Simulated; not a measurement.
# W3O8: a trial structure relaxed, part 2 of 3

Where does W3O8 go from the start given, structure listed in a database for this formula (P-1, No. 2)?

DFT r2SCAN, scalar-relativistic, plane waves, PAW.

## 3. Coarse relaxation

input.yaml

```yaml
crystal:
  lattice:
    - [5.167734, 0.0, 0.0]
    - [-1.381544, 5.276586, 0.0]
    - [-0.511726, -2.399465, 6.505745]
  atoms:
    - { symbol: W, position: [0.5, 0.0, 0.0], spin: 0.98 }
    - { symbol: W, position: [0.240762, 0.531719, 0.186773] }
    - { symbol: W, position: [0.759238, 0.468281, 0.813227] }
    - { symbol: O, position: [0.168391, 0.70115, 0.422068] }
    - { symbol: O, position: [0.366617, 0.25893, 0.227059] }
    - { symbol: O, position: [0.123459, 0.703634, 0.973685] }
    - { symbol: O, position: [0.424735, 0.229595, 0.830464] }
    - { symbol: O, position: [0.633383, 0.74107, 0.772941] }
    - { symbol: O, position: [0.831609, 0.29885, 0.577932] }
    - { symbol: O, position: [0.876541, 0.296366, 0.026315] }
    - { symbol: O, position: [0.575265, 0.770405, 0.169536] }
basis:
  ecutwfc: 500
kpoints:
  mp_grid: { grid: [4, 4, 4] }
hamiltonian:
  xc: r2scan
scf:
  occupations: { method: gaussian, width: 0.1 }
  lower_state_search: "off"
output:
  forces: true
  stress: true
  eigenvalues: true
  populations: true
magnetization:
  spin_polarized: true
relax:
  adjacent_minimum: "off"
  f_tol: 0.04
  max_steps: 70
  cell: { stress_tol: 0.4 }
```

Run with:

```sh
> dft run input.yaml --threads 1 --pin off --max-ram 3072MiB --backend cpu --events-out ev --progress --plain --runs-dir out
```

Log:

```text
Warning: RAYON_NUM_THREADS=1 ignored (pool sized by the plan → 1); use --threads N
Engine: dft, aarch64-unknown-linux-gnu
Pseudopotentials: kind: paw
Pseudopotential: W, paw, valence charge 14, recommended cutoff 500 eV (meta_gga), W.paw
Pseudopotential: O, paw, valence charge 6, recommended cutoff 500 eV (meta_gga), O.paw
Functional definition: r2SCAN
  parameter k0 = 0.174
  parameter k1 = 0.065
  parameter a1 = 4.9479
  exchange = r2scan_x(k0 = k0, k1 = k1, a1 = a1)
  correlation = r2scan_c
Crystal: 11 atoms, lattice volume = 177.399 Å³
Basis set: ecut = 500 eV, 4503 PW (Γ), exchange–correlation on 160×160×216 points (64 copies of the dense FFT grid, shifted against one another)
Bands: 57, of which v1, the nominal top of the filled ones, is band 45 counted from 1 (44 counted from 0)
Symmetry: 2 space group operations
Space group: P-1 (ITA 2), of the structure as read, at distance tolerance 5.6e-5 Å
Magnetic group: BNS 2.4 (UNI 4), of the structure as read, at distance tolerance 5.6e-5 Å
k-points: 36 of 64
Non-local potential: W, projectors of the file, l = 0: 3, l = 1: 2, l = 2: 2, l = 3: 1
Non-local potential: O, projectors of the file, l = 0: 2, l = 1: 2, l = 2: 1
PAW form: soft (Blöchl's): semilocal exchange-correlation on the pseudo side does not see the compensation charge
PAW frozen core: W, regenerated for the run's functional (the file was generated under x = pbe(κ = 0.804, μ = 0.2195149727645171), c = pbe(β = 0.06672455060314922))
PAW frozen core: O, regenerated for the run's functional (the file was generated under x = pbe(κ = 0.804, μ = 0.2195149727645171), c = pbe(β = 0.06672455060314922))
PAW one-centre angular grid: W, 590 points (default); XC on 160 Gauss nodes
PAW one-centre angular grid: O, 302 points (default); XC on 160 Gauss nodes
Initial density: superposition of atomic densities (chi_scale 0.1, normalization cell, long waves kept (reshape's long-wave potential 0.10 eV rms))
Starting moments: Σ|m| = 0.98 μB on 1 of 11 sites
Initial wavefunctions: pseudopotential atomic-orbital guess
Functional: x = r2scan, c = r2scan; τ floored in thin density (d = 2e-4 eV/Å³)
SCF iter   1: F=-35724.375194 eV  HF=-35746.423692 eV  |F-HF|=2.20e1  |Δ(HF+E_count)|=         —  Δρ=6.04e-2 (↑6.04e-2 ↓6.04e-2)  dr2=2.91e1  dr2_τ=7.11e-1  dr2_m=2.58e-1  M=1.743 μB ∫|m|=1.767 μB  β_m=1.00  ethr=3.10e-3  ⟨swp⟩=6.0  Hψ=14878  notcnv=0
preconditioner: auto → none  [metal: Δε(μ)=0.005 eV  Ē_g=12.892 eV  σ=0.100 eV  W_gap=0.03  n_scr=38 (ndim 8)  ℏωp=22.6 eV  f_vac=0.157  D(μ)=4.36/eV (n_scr^D=28)  sad-step TF]
SCF iter   2: F=-35739.076528 eV  HF=-35742.028424 eV  |F-HF|=2.95e0  |Δ(HF+E_count)|=    4.40e0  Δρ=2.93e-2 (↑2.92e-2 ↓2.93e-2)  dr2=6.13e0  dr2_τ=1.55e-1  dr2_m=3.45e-2  M=1.999 μB ∫|m|=2.063 μB  β_m=1.00  ethr=3.10e-3  ⟨swp⟩=3.0  Hψ=8717  notcnv=0  defer=264  κ⁻¹=1.0e0(r=1)
preconditioner: auto → Resta (q_TF=auto, 2.437 Å⁻¹)  ε∞=4.5  [insulator: Δε(μ)=0.330 eV  Ē_g=12.133 eV  σ=0.100 eV  W_gap=0.98  n_scr=38 (ndim 8)  ℏωp=22.6 eV  f_vac=0.169  D(μ)=0.05/eV (n_scr^D=0)  ε∞_Penn≈4.5]
spin=Collinear: Resta preconditioning applied to the charge; magnetization (m = ρ↑ − ρ↓) channel mixes plain (no charge-response kernel on spin).
SCF iter   3: F=-35741.869574 eV  HF=-35741.661132 eV  |F-HF|=2.08e-1  |Δ(HF+E_count)|=   3.67e-1  Δρ=1.61e-2 (↑1.61e-2 ↓1.59e-2)  dr2=7.77e-1  dr2_τ=8.16e-2  dr2_m=1.78e-3  M=2.000 μB ∫|m|=2.122 μB  β_m=1.00  ethr=3.10e-3  ⟨swp⟩=2.1  Hψ=7280  notcnv=0  defer=264  κ⁻¹=1.3e-2(r=2)
SCF iter   4: F=-35741.887444 eV  HF=-35741.865123 eV  |F-HF|=2.23e-2  |Δ(HF+E_count)|=   2.04e-1  Δρ=6.92e-3 (↑6.92e-3 ↓6.77e-3)  dr2=2.22e-1  dr2_τ=4.36e-3  dr2_m=4.73e-4  M=2.000 μB ∫|m|=2.146 μB  β_m=1.00  ethr=8.63e-4  ⟨swp⟩=2.0  Hψ=5581  notcnv=0  defer=281  κ⁻¹=3.3e-3(r=3)
SCF iter   5: F=-35741.918944 eV  HF=-35741.911324 eV  |F-HF|=7.62e-3  |Δ(HF+E_count)|=   4.62e-2  Δρ=2.28e-3 (↑2.28e-3 ↓2.07e-3)  dr2=2.90e-2  dr2_τ=1.43e-3  dr2_m=1.19e-4  M=2.000 μB ∫|m|=2.162 μB  β_m=1.00  ethr=2.47e-4  ⟨swp⟩=2.0  Hψ=6638  notcnv=0  defer=281  κ⁻¹=2.3e-3(r=4)
SCF iter   6: F=-35741.929141 eV  HF=-35741.922050 eV  |F-HF|=7.09e-3  |Δ(HF+E_count)|=   1.07e-2  Δρ=1.24e-3 (↑1.24e-3 ↓1.21e-3)  dr2=7.43e-3  dr2_τ=3.03e-4  dr2_m=3.73e-5  M=2.000 μB ∫|m|=2.169 μB  β_m=1.20  ethr=3.22e-5  ⟨swp⟩=2.4  Hψ=5677  notcnv=0  defer=281
Mixer restart at iter 6: flushing history
spin-set hold released at iteration 6 (site moments contracting): the magnetisation degrees of freedom join the quasi-Newton model from the next iteration; the mixer history was flushed
SCF iter   7: F=-35741.930298 eV  HF=-35741.925537 eV  |F-HF|=4.76e-3  |Δ(HF+E_count)|=   3.49e-3  Δρ=9.06e-4 (↑9.06e-4 ↓9.01e-4)  dr2=4.15e-3  dr2_τ=8.89e-5  dr2_m=7.94e-6  M=2.000 μB ∫|m|=2.175 μB  β_m=1.20  ethr=8.26e-6  ⟨swp⟩=1.0  Hψ=4111  notcnv=0  defer=281  κ⁻¹=1.0e0(r=1)
SCF iter   8: F=-35741.931105 eV  HF=-35741.929954 eV  |F-HF|=1.15e-3  |Δ(HF+E_count)|=   4.42e-3  Δρ=3.60e-4 (↑3.55e-4 ↓3.60e-4)  dr2=8.47e-4  dr2_τ=1.64e-5  dr2_m=1.75e-6  M=2.000 μB ∫|m|=2.183 μB  β_m=1.20  ethr=4.61e-6  ⟨swp⟩=2.6  Hψ=6758  notcnv=0  defer=281  κ⁻¹=9.9e-2(r=2)
SCF iter   9: F=-35741.931211 eV  HF=-35741.930993 eV  |F-HF|=2.18e-4  |Δ(HF+E_count)|=   1.04e-3  Δρ=1.93e-4 (↑1.82e-4 ↓1.93e-4)  dr2=1.93e-4  dr2_τ=2.79e-6  dr2_m=1.18e-6  M=2.000 μB ∫|m|=2.187 μB  β_m=1.20  ethr=9.41e-7  ⟨swp⟩=2.0  Hψ=6312  notcnv=0  defer=281  κ⁻¹=1.6e-2(r=3)
SCF iter  10: F=-35741.931236 eV  HF=-35741.931173 eV  |F-HF|=6.32e-5  |Δ(HF+E_count)|=   1.80e-4  Δρ=1.02e-4 (↑1.02e-4 ↓9.84e-5)  dr2=4.84e-5  dr2_τ=8.08e-7  dr2_m=1.81e-7  M=2.000 μB ∫|m|=2.187 μB  β_m=1.20  ethr=2.14e-7  ⟨swp⟩=2.4  Hψ=6276  notcnv=0  defer=281  κ⁻¹=7.0e-3(r=4)
SCF iter  11: F=-35741.931338 eV  HF=-35741.931324 eV  |F-HF|=1.39e-5  |Δ(HF+E_count)|=   1.51e-4  Δρ=5.73e-5 (↑4.65e-5 ↓5.73e-5)  dr2=1.12e-5  dr2_τ=1.73e-7  dr2_m=1.63e-7  M=2.000 μB ∫|m|=2.187 μB  β_m=1.20  ethr=5.38e-8  ⟨swp⟩=2.0  Hψ=6077  notcnv=0  defer=281  κ⁻¹=1.2e-3(r=5)
SCF iter  12: F=-35741.931341 eV  HF=-35741.931338 eV  |F-HF|=2.97e-6  |Δ(HF+E_count)|=   1.36e-5  Δρ=2.11e-5 (↑2.04e-5 ↓2.11e-5)  dr2=1.83e-6  dr2_τ=5.14e-8  dr2_m=9.54e-8  M=2.000 μB ∫|m|=2.187 μB  β_m=1.20  ethr=1.24e-8  ⟨swp⟩=2.0  Hψ=6494  notcnv=0  defer=281  κ⁻¹=2.9e-4(r=6)
SCF iter  13: F=-35741.931341 eV  HF=-35741.931340 eV  |F-HF|=1.09e-6  |Δ(HF+E_count)|=   2.18e-6  Δρ=1.46e-5 (↑1.46e-5 ↓1.36e-5)  dr2=9.17e-7  dr2_τ=1.76e-8  dr2_m=1.57e-8  M=2.000 μB ∫|m|=2.187 μB  β_m=1.20  ethr=2.04e-9  ⟨swp⟩=2.4  Hψ=6588  notcnv=0  defer=281  κ⁻¹=6.9e-5(r=7)
SCF iter  14: F=-35741.931341 eV  HF=-35741.931341 eV  |F-HF|=3.58e-7  |Δ(HF+E_count)|=   8.56e-7  Δρ=7.17e-6 (↑6.95e-6 ↓7.17e-6)  dr2=2.90e-7  dr2_τ=4.42e-9  dr2_m=3.78e-9  M=2.000 μB ∫|m|=2.187 μB  β_m=1.20  ethr=1.02e-9  ⟨swp⟩=2.3  Hψ=6448  notcnv=0  defer=281  κ⁻¹=3.1e-5(r=8)
iter 15 did not close the SCF: its close was put off for a magnetic moment that had not settled (scf_convergence_deferred on its scf_iter line)
SCF iter  15: F=-35741.931341 eV  HF=-35741.931341 eV  |F-HF|=7.89e-8  |Δ(HF+E_count)|=   3.15e-7  Δρ=3.99e-6 (↑3.62e-6 ↓3.99e-6)  dr2=7.89e-8  dr2_τ=1.35e-9  dr2_m=4.32e-9  M=2.000 μB ∫|m|=2.187 μB  β_m=1.20  ethr=1.11e-10  ⟨swp⟩=12.5  Hψ=16465  notcnv=0  κ⁻¹=1.6e-5(r=8)
SCF iter  16: F=-35741.931341 eV  HF=-35741.931341 eV  |F-HF|=2.05e-8  |Δ(HF+E_count)|=   7.82e-8  Δρ=2.23e-6 (↑2.23e-6 ↓1.94e-6)  dr2=2.11e-8  dr2_τ=3.46e-10  dr2_m=9.66e-10  M=2.000 μB ∫|m|=2.187 μB  ethr=8.77e-11  ⟨swp⟩=2.0  Hψ=13432  notcnv=0
SCF 1 converged in 16 iterations: F = -35741.931341 eV  dr2 = 2.11e-8
relax step   1: F+E_penalty+E_count = -35741.93134123 eV  Δ(F+E_penalty+E_count) = +0.000e0 eV  max|allowed force component| = 2.128e0 eV/Å  Δτ_max = 0.0000 Å  P = -11.988 GPa  Ω = 177.399 Å³  (16 SCF iters, dr2 threshold 1.00e-7 eV, accepted)
[... from here on, the SCF cycles and remarks between the steps are left out ...]
relax step   2: F+E_penalty+E_count = -35742.47345169 eV  Δ(F+E_penalty+E_count) = -5.421e-1 eV  max|allowed force component| = 2.657e-1 eV/Å  Δτ_max = 0.0654 Å  P = +1.635 GPa  Ω = 162.284 Å³  energy of the carried Pulay correction = +7.899e-3 eV  (11 SCF iters, dr2 threshold 1.10e-6 eV, accepted)
relax step   3: F+E_penalty+E_count = -35742.49676707 eV  Δ(F+E_penalty+E_count) = -2.332e-2 eV  max|allowed force component| = 8.798e-2 eV/Å  Δτ_max = 0.0537 Å  P = +0.032 GPa  Ω = 160.814 Å³  energy of the carried Pulay correction = +8.705e-3 eV  (9 SCF iters, dr2 threshold 1.10e-6 eV, accepted)
relax step   4: F+E_penalty+E_count = -35742.50578444 eV  Δ(F+E_penalty+E_count) = -9.017e-3 eV  max|allowed force component| = 9.299e-2 eV/Å  Δτ_max = 0.0691 Å  P = -0.086 GPa  Ω = 158.354 Å³  energy of the carried Pulay correction = +1.007e-2 eV  (10 SCF iters, dr2 threshold 5.33e-7 eV, accepted)
relax step   5: F+E_penalty+E_count = -35742.47534095 eV  Δ(F+E_penalty+E_count) = +3.044e-2 eV  max|allowed force component| = 9.338e-1 eV/Å  Δτ_max = 0.0937 Å  P = -0.301 GPa  Ω = 156.492 Å³  energy of the carried Pulay correction = +1.112e-2 eV  (11 SCF iters, dr2 threshold 5.40e-7 eV, rejected (line search))
relax step   6: F+E_penalty+E_count = -35742.51010388 eV  Δ(F+E_penalty+E_count) = -4.319e-3 eV  max|allowed force component| = 3.391e-2 eV/Å  Δτ_max = 0.0486 Å  P = -0.008 GPa  Ω = 157.121 Å³  energy of the carried Pulay correction = +1.076e-2 eV  (13 SCF iters, accepted)
relax step   7: F+E_penalty+E_count = -35742.49719649 eV  Δ(F+E_penalty+E_count) = +1.291e-2 eV  max|allowed force component| = 3.399e-2 eV/Å  Δτ_max = 0.0000 Å  P = +0.029 GPa  Ω = 157.121 Å³  stress off target by 2.43e-1 GPa  SCF on the basis re-selected at this cell (its energy is not comparable with the rows above)  (6 SCF iters)
basis re-selected at this cell: Δ(F+E_penalty+E_count) = +1.291e-2 eV, ΔP = +0.037 GPa vs the last step (what re-selecting the basis moved, of the pressure what is left beyond the Pulay correction that the steps carried, after the strain that the cell walked since its last selection, with what the two solves' SCF thresholds leave and, on support functions, any second-order correction that the steps lacked; it is no measure of the basis error at this ecutwfc). The dense FFT grid was sized anew with the basis: this SCF ran on 36×40×50 points, the steps before it on 40×40×54, so part of this shift can come from that change (see relax.cell in the input reference). This SCF's stress stands 2.43e-1 GPa from its target on what of the cell is left free (relax.cell.stress_tol is 4.00e-1 GPa) and its largest allowed force component is 3.40e-2 eV/Å (relax.f_tol is 4.00e-2 eV/Å): within both
SCF converged after 6 iterations
Stability not checked: this state was not tested for a lower state beside it, because the mixer in use, unlike msr1, does not test its closes by its own steps (another_mixer; see scf.mixing.algorithm and scf.lower_state_search)
Magnetization: 1.9946 μB (45.9973 up, 44.0027 down)
Absolute magnetization: 2.1744 μB (∫|ρ↑−ρ↓|, with the PAW one-centre terms)
Spin contamination: 0.0110 ħ² per cell (⟨S²⟩ above its minimum at these occupations)
Per-site moments (μB) at R_I (Å): [(0.7606200724813797, 0.8105480251131918), (0.06447741204081212, 0.6956742914095321), (0.06447741204081218, 0.6956742914095325), (0.0023227678085175436, 0.6956742914095321), (-0.025248190632490685, 0.7555874057484863), (0.024150443013152063, 0.8077693102459976), (0.02511843064751499, 0.7789573396535742), (-0.025248190632490616, 0.755587405748486), (0.002322767808517499, 0.6956742914095325), (0.024150443013152008, 0.807769310245997), (0.025118430647515125, 0.7789573396535745)]
Free energy (F): -35742.497196 eV
Harris-Foulkes:  -35742.497196 eV  (|F-HF|=1.11e-9)
Internal energy: -35742.496382 eV  (E = F + TS)
E sigma→0 (E₀):  -35742.496789 eV
Entropy (-TS):   -0.000815 eV (-0.074 meV/atom)
Fermi energy:    8.445089 eV
--- Per-component energies (eV) ---
  E_band       = -1092.333559
  E_kinetic    = 2749.574319
  E_local      = -8211.945749  (includes V_loc(G=0)·N_el)
  E_nonlocal   = 380.520912
  E_hartree    = 3100.066790
  E_xc         = -1326.138586
  E_vxc        = -1614.608897  (∫ρ·V_xc dr)
  E_paw        = -27057.250264  (= ΣΔE_a)
  E_vpaw       = -691.645496  (= ΣTr[D̂ρ^β])
  E_aug_tail   = 0.007923  (compensation charges beyond the density's cutoff)
  E_vtau       = 95.627140  (kinetic-family band-sum trace: ∫τ·v_τ [+ j·A + Jᵃ·Aᵃ] dr)
  E_ewald      = -5375.312352
  E_core_change = -2.019374  (= ΣΔE_core)
  E_smearing   = -0.000815  (= −TS)
  E_closure    = 0.000000  (closes the sum)
  Σ components = -35742.497196   (vs F -35742.497196, Δ=0.00e0)
--- Forces (eV/Å), atoms counted from 1 ---
  atom   1  W      0.00000000     0.00000000     0.00000000
  atom   2  W      0.02532378    -0.03398688    -0.02133995
  atom   3  W     -0.02532378     0.03398688     0.02133995
  atom   4  O     -0.00483595    -0.00008605     0.00689272
  atom   5  O     -0.02094583     0.01883104     0.02202522
  atom   6  O     -0.00404376    -0.00958279    -0.00470244
  atom   7  O     -0.01380377    -0.02579646    -0.01806740
  atom   8  O      0.02094583    -0.01883104    -0.02202522
  atom   9  O      0.00483595     0.00008605    -0.00689272
  atom  10  O      0.00404376     0.00958279     0.00470244
  atom  11  O      0.01380377     0.02579646     0.01806740
  max |Σ_I F_I| component: 0.00e0 eV/Å
--- Stress (GPa, compression-positive) ---
        0.117280       0.078920       0.112770
        0.078949      -0.093220       0.077183
        0.112809       0.077182       0.064191
  P = ⅓ Tr σ = 0.0294 GPa (0.294 kbar)
--- Band table (eV; the first three rows and the last of 72) ---
  k-point 0 ↑: bands = ["-70.2425", "-70.2385", "-69.7205", "-34.1593", "-34.1511", "-34.0170", "-33.9991", "-33.9131", "-33.8753", "-33.5703", "-33.5164", "-33.3554", "-14.0660", "-12.8162", "-12.7671", "-12.5154", "-12.3260", "-12.1370", "-11.6999", "-11.5903", "-1.0455", "-0.5324", "0.1253", "0.3382", "0.3385", "0.9410", "1.1581", "1.5813", "1.7744", "2.1516", "2.4601", "2.6452", "2.6638", "2.7793", "2.9389", "3.0735", "3.7005", "3.8131", "3.8700", "4.2785", "4.4634", "4.5324", "4.5656", "4.7138", "7.4600", "7.9259", "8.8047", "9.5545", "10.1159", "10.8660", "10.9396", "11.0126", "11.1329", "12.3324", "12.5497", "12.7091", "12.9330"]
[... 3 lines left out ...]
--- Relaxed structure (6 steps of the walk, 5 accepted, 1 SCFs on fresh bases) ---
  F+E_penalty+E_count = -35742.49719649 eV   max|allowed force component| = 3.399e-2 eV/Å   (the final SCF, on the basis selected at the relaxed cell)
  cell:  # Å, volume = 157.1207 Å³
    - [4.916509010962454, 0.02754710153116565, 0.11828649631313365]
    - [-1.2862540670168365, 5.153847448890881, -0.0837689342766556]
    - [-0.35072664617849203, -2.4140212135741557, 6.208349704443139]
  atoms:
    - { symbol: W, position: [0.5, -1.734723475976807e-18, 0.0] }
    - { symbol: W, position: [0.2340360841742191, 0.5419353088489702, 0.19678178399944984] }
    - { symbol: W, position: [0.7659639158257809, 0.45806469115102966, 0.8032182160005502] }
    - { symbol: O, position: [0.14474040690139628, 0.7263288515232409, 0.43601093432659505] }
    - { symbol: O, position: [0.3716651140369979, 0.26988037598947434, 0.23802821238824845] }
    - { symbol: O, position: [0.1213926796444919, 0.7084430302430607, 0.9754899733560856] }
    - { symbol: O, position: [0.42516043518448277, 0.22629396520835535, 0.8313725820603194] }
    - { symbol: O, position: [0.6283348859630022, 0.7301196240105257, 0.7619717876117519] }
    - { symbol: O, position: [0.8552595930986039, 0.2736711484767591, 0.563989065673405] }
    - { symbol: O, position: [0.8786073203555084, 0.2915569697569393, 0.02451002664391467] }
    - { symbol: O, position: [0.5748395648155172, 0.7737060347916445, 0.16862741793968047] }
--- Löwdin populations: 11 sites ---
  site symbol       q [e]    m [muB]
     0      W     12.3537     1.5476
     1      W     12.1224     0.1896
     2      W     12.1224     0.1896
     3      O      6.4326     0.0047
     4      O      6.5990    -0.0342
     5      O      6.7391     0.0228
     6      O      6.6816     0.0250
     7      O      6.5990    -0.0342
     8      O      6.4326     0.0047
     9      O      6.7391     0.0228
    10      O      6.6816     0.0250
  spilling = 0.005521 (of n_electrons = 90.000000)
```

It took 19 min on 1 thread of Arm Neoverse V1, shared host; peak memory 1.2 GiB.

Relaxation path:

| step | energy from step 1 (eV/cell) | largest force component (eV/Å) | pressure (GPa) | volume (Å³) |
| --- | --- | --- | --- | --- |
| 1 | 0.0000 | 2.1282 | -11.99 | 177.40 |
| 2 | -0.5421 | 0.2657 | 1.63 | 162.28 |
| 3 | -0.5654 | 0.0880 | 0.03 | 160.81 |
| 4 | -0.5744 | 0.0930 | -0.09 | 158.35 |
| 5 | -0.5440 | 0.9338 | -0.30 | 156.49 |
| 6 | -0.5788 | 0.0339 | -0.01 | 157.12 |
| 7 | -0.5659 | 0.0340 | 0.03 | 157.12 |

Step 1 is the start. Step 7 repeats the geometry before it on a plane-wave basis chosen anew for that cell, so its energy need not be comparable with the rows above. Step 5 was tried and not accepted.

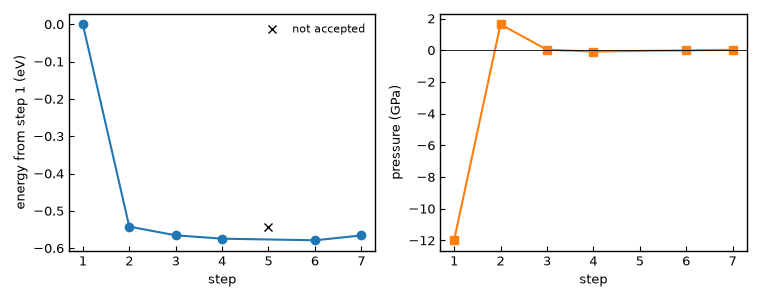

Energy and pressure along the relaxation.

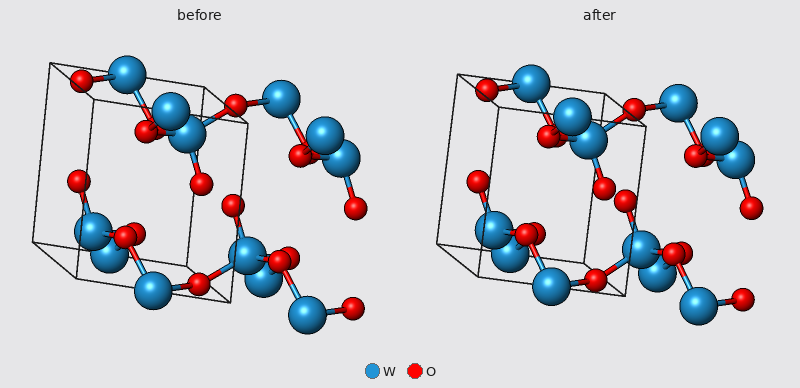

The structure before (left) and after (right) the relaxation, drawn at the same scale.

|  | before | after | change |
| --- | --- | --- | --- |
| a (Å) | 5.168 | 4.918 | -4.8 % |
| b (Å) | 5.454 | 5.313 | -2.6 % |
| c (Å) | 6.953 | 6.670 | -4.1 % |
| α (°) | 108.37 | 110.67 | +2.1 % |
| β (°) | 94.22 | 91.85 | -2.5 % |
| γ (°) | 104.67 | 103.71 | -0.9 % |
| volume (Å³/atom) | 16.13 | 14.28 | -11.4 % |
| shortest distance (Å) | 1.727 | 1.686 | -2.3 % |
| space group (0.01 Å) | P-1 | P-1 | same |

The run keeps the 2 symmetry operations of the start, so it could not have lowered the symmetry.

Site by site:

| atom | moment in the atom's sphere (μB) | Löwdin electrons |
| --- | --- | --- |
| W1 | 0.76 | 12.35 |
| W2 | 0.06 | 12.12 |
| W3 | 0.06 | 12.12 |
| O4 | 0.00 | 6.43 |
| O5 | -0.03 | 6.60 |
| O6 | 0.02 | 6.74 |
| O7 | 0.03 | 6.68 |
| O8 | -0.03 | 6.60 |
| O9 | 0.00 | 6.43 |
| O10 | 0.02 | 6.74 |
| O11 | 0.03 | 6.68 |

The Löwdin counts miss 0.50 of the 90 electrons, which the atomic orbitals do not span, so they are no charges.

(Part 2 of 3 ends here.)
